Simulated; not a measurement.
# SiC (P6_3mc):V_C (site 1), thermodynamic levels from a 108-atom cell, part 2 of 2

Charge states of V_C (site 1) in SiC (P6_3mc), set against the band edges. Model: a cell of 108 host atoms with 1 C taken out.

Place-levels on r2SCAN runs: charge-transition levels and formation energies with image-charge correction and potential alignment at the atomic sites; PAW set soft_1.

So far. Step 3 (Placing the levels, r2SCAN): The host's formation energy from the elements is -0.292 eV per atom at this strain; it sets how far the chemical potentials can move.

**3. Placing the levels, r2SCAN (continued)**

Limit set by the element alone; other compounds of these elements are not counted. Chemical potentials from the elements' reference states: C 0.00 eV, Si -0.58 eV. Formation energy by charge state (C-rich; gap 2.36 eV):

```csv
charge,at valence top (eV),at conduction bottom (eV),correction included (eV)
+2,2.25,6.97,0.46
+1,3.32,5.68,0.08
0,4.67,4.67,0.00
−1,7.06,4.70,0.25
−2,9.62,4.89,0.73
```

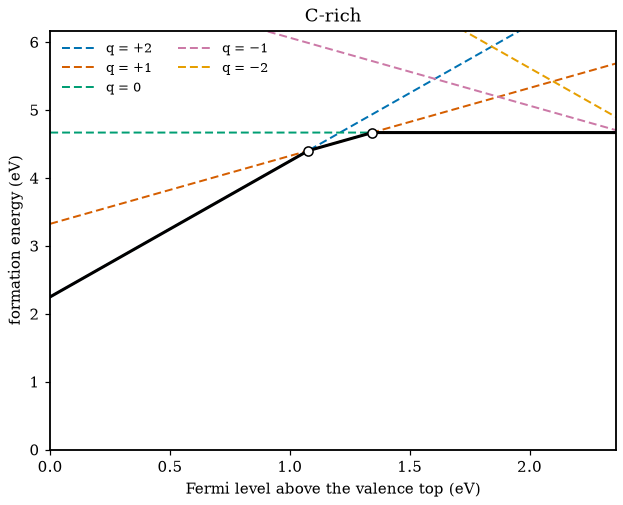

Formation energy against Fermi level; the thick line follows the lowest charge state and circles mark the transition levels.

Limit set by the element alone; other compounds of these elements are not counted. Chemical potentials from the elements' reference states: Si 0.00 eV, C -0.58 eV. Formation energies (Si-rich), with the Fermi level at the valence top and at the conduction bottom (gap 2.36 eV):

```csv
charge,at valence top (eV),at conduction bottom (eV),correction included (eV)
+2,1.66,6.39,0.46
+1,2.74,5.10,0.08
0,4.08,4.08,0.00
−1,6.48,4.12,0.25
−2,9.03,4.31,0.73
```

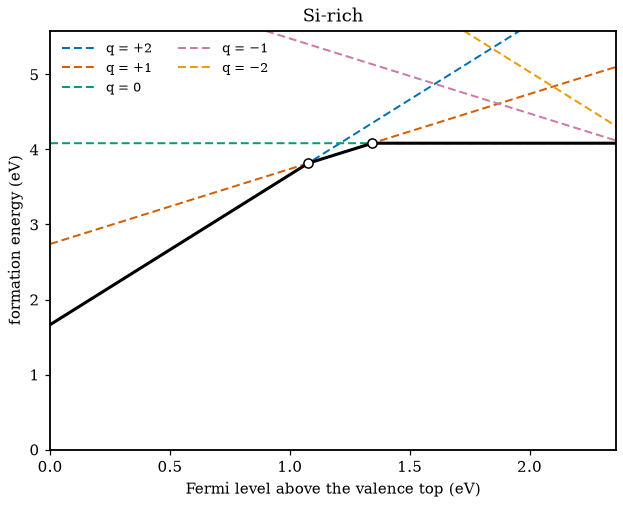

Formation energy against Fermi level; the thick line follows the lowest charge state and circles mark the transition levels.

Charge transition levels, in eV, zero at the valence-band top of the host:

```csv
,conduction bottom,valence top
V_C1,2.36,0.00
```

```csv
,level,energy (eV)
V_C1,(+2/+1),1.08
V_C1,(+1/0),1.34
V_C1,(0/−1),2.40
V_C1,(−1/−2),2.55
```

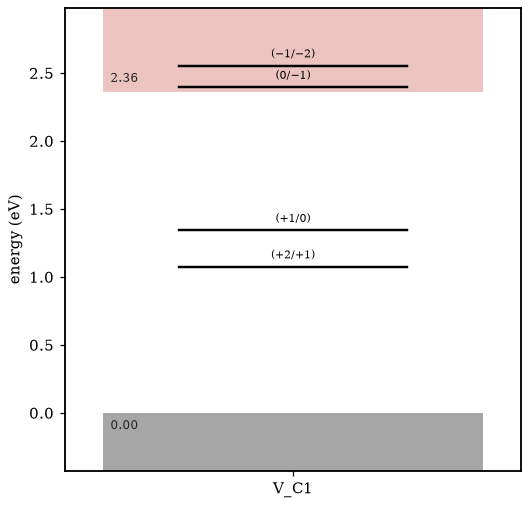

Charge transition levels. Shaded: valence and conduction bands.

**4. The same at the relaxations' own k-points**

The relaxations' own energies give the levels at their sampling, for comparison.

Contents of levels.relax_mesh.yaml:

```yaml
host:
  run: host.relax.run
states: [qm2.relax.run, qm1_M1.relax.run, q0.relax.run, qp1_M1.relax.run, qp2.relax.run, qm2_M2.relax.run]
chemical_potentials:
  C:
    energy: -251.553391
    dataset: "<sha256 of the dataset>"
```

Run with:

```console
> dft place-levels levels.relax_mesh.yaml -- --threads 8 --pin off --max-ram 15073MiB
```

The program printed:

```text
(+2/+1) 0.827 eV above the valence edge, 1.545 eV under the conduction edge
(+1/0) 1.192 eV above the valence edge, 1.180 eV under the conduction edge
(0/-1) 2.266 eV above the valence edge, 0.105 eV under the conduction edge
(-1/-2) 2.539 eV above the valence edge, in the conduction band
formation energy of charge +2: +2.686 eV with the Fermi level at the valence edge
formation energy of charge +1: +3.513 eV with the Fermi level at the valence edge
formation energy of charge 0: +4.705 eV with the Fermi level at the valence edge
formation energy of charge -1: +6.971 eV with the Fermi level at the valence edge
formation energy of charge -2: +9.510 eV with the Fermi level at the valence edge
  edges by r2scan, gap 2.372 eV; the host is sampled to repeats of 15.52 Å
[... the lines on each state left out ...]
```

Wall time 0.2 s (8 threads of Arm Neoverse V2, shared host).

Levels between neighbouring charges, in eV above the valence top:

```csv
,gap (eV),(+2/+1),(+1/0),(0/−1),(−1/−2)
"one point at (¼, ¼, ¼)",2.37,0.83,1.19,2.27,2.54
a 2×2×2 shifted mesh,2.36,1.08,1.34,2.40,2.55
```

Going from one point at (¼, ¼, ¼) to a 2×2×2 shifted mesh moves the levels that carry no band-filling term by up to 0.25 eV and formation energies against the elements by up to 0.44 eV; band-filling terms, which differ between samplings, are in these energies.

**5. Summary of results**

```json
{
  "gap of the host": "2.36 eV (r2SCAN)",
  "level (plus 2/plus 1)": "1.08 eV above the valence top",
  "level (plus 1/0)": "1.34 eV above the valence top",
  "level (0/minus 1)": "2.40 eV above the valence top, past the conduction bottom",
  "level (minus 1/minus 2)": "2.55 eV above the valence top, past the conduction bottom (2.61 eV above the valence top without the band-filling term)",
  "lowest of the charges placed, just above the valence top (0.02 eV)": "+2",
  "lowest of the charges placed, just below the conduction bottom (0.02 eV)": "0",
  "lowest formation energy at mid-gap of the charges run, C-rich": "4.50 eV",
  "lowest formation energy at mid-gap of the charges run, Si-rich": "3.92 eV"
}
```

Of the charges placed (−2, −1, 0, +1 and +2), the lowest changes at 1.08 eV (+2/+1) and 1.34 eV (+1/0) above the valence top, in a gap of 2.36 eV. (0/−1) lies 0.03 eV from a band edge, less than the doubt on such levels. Charges above +2 were not placed, so these runs say nothing of levels that involve them. States placed: +2 at 0 μB; +1 at 1 μB; 0 at 0 μB; −1 at 1 μB; −2 at 2 μB and 0 μB. Other spin states or structures, where not listed, weren't placed. The program finds carriers beyond a band edge of the host and adds a band-filling term at charge −2 (-0.06 eV); steps to such a charge show no bound level, and a defect level inside a band would be read the same way. Going from one point at (¼, ¼, ¼) to a 2×2×2 shifted mesh moves the levels that carry no band-filling term by up to 0.25 eV and formation energies against the elements by up to 0.44 eV; band-filling terms, which differ between samplings, are in these energies. What this leaves open: the images are only 9.0 Å apart; r2SCAN makes the gap too small and tends to spread out bound carriers; force components of up to 0.40 eV/Å remain in a run at the final settings.

[Logs are printed without paths, hosts, clocks, repeated set-up lines and the standing remarks that a program may print on its own settings, such as how far it seeks lower states.]

[Hosts, paths, dates, database ids (printed as entryN), source tags and the programs' standing remarks are cut or masked in the printed files.]

[Where a table of states has a column of steps, it counts the stored structures, which are thinned; the runs took as many ionic steps or more.]

[A defect's name tells the site on which it was built; relaxed atoms can leave that site.]

[For some hosts the program warned that the k-mesh of the response run may be too coarse for force constants and the static dielectric constant; such warnings are not shown here.]
